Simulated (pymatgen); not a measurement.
# CoS: X-ray and neutron lines compared

CoS (space group P4/nmm, No. 129); a = 3.623 Å and c = 5.013 Å (computed by DFT). Both patterns were computed from this one structure by kinematic theory, for Cu Kα₁ radiation (1.5406 Å) and neutrons of 1.622 Å (nuclear scattering alone). The axis Q = 4π sin θ/λ doesn’t depend on the wavelength, so lines of the same planes stand at the same place.

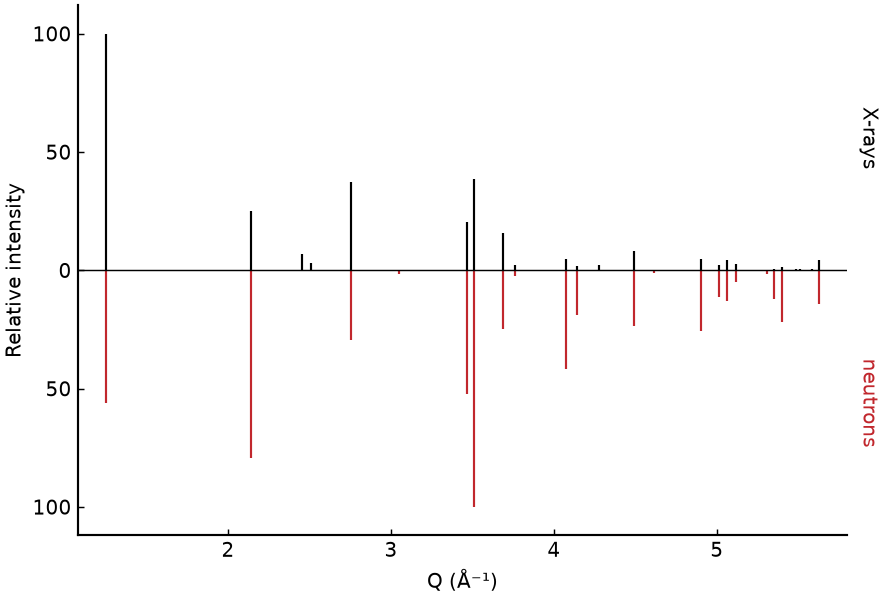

In the range that both cover, (001) (d = 5.013 Å) is the strongest line with X-rays and (112) (d = 1.792 Å) with neutrons. (112) goes from 39 % with X-rays to 100 % with neutrons. (001) goes from 100 % with X-rays to 56 % with neutrons. X-rays scatter from electrons, so Co with 27 of them outweighs S with 16, and the atoms' scattering falls off towards high Q. Neutrons scatter from nuclei, without such a fall-off, and with scattering lengths that have nothing to do with the number of electrons: 2.5 fm for Co and 2.8 fm for S. The X-ray pattern was computed with B factors of 1.1 to 1.4 Å², the neutron pattern with B factors of 1.0 to 1.1 Å². Both patterns are scaled to their strongest line in the range shown; lines under about 0.5 % are missing. Whether CoS takes this structure at room conditions isn't tested here.

Measured cost of the runs behind these results (pymatgen, CoS), all on 1 thread of Arm Neoverse V2, shared host:

| run | wall time |
| --- | --- |
| X-ray powder pattern | 1.2 s |
| neutron powder pattern | 1.3 s |
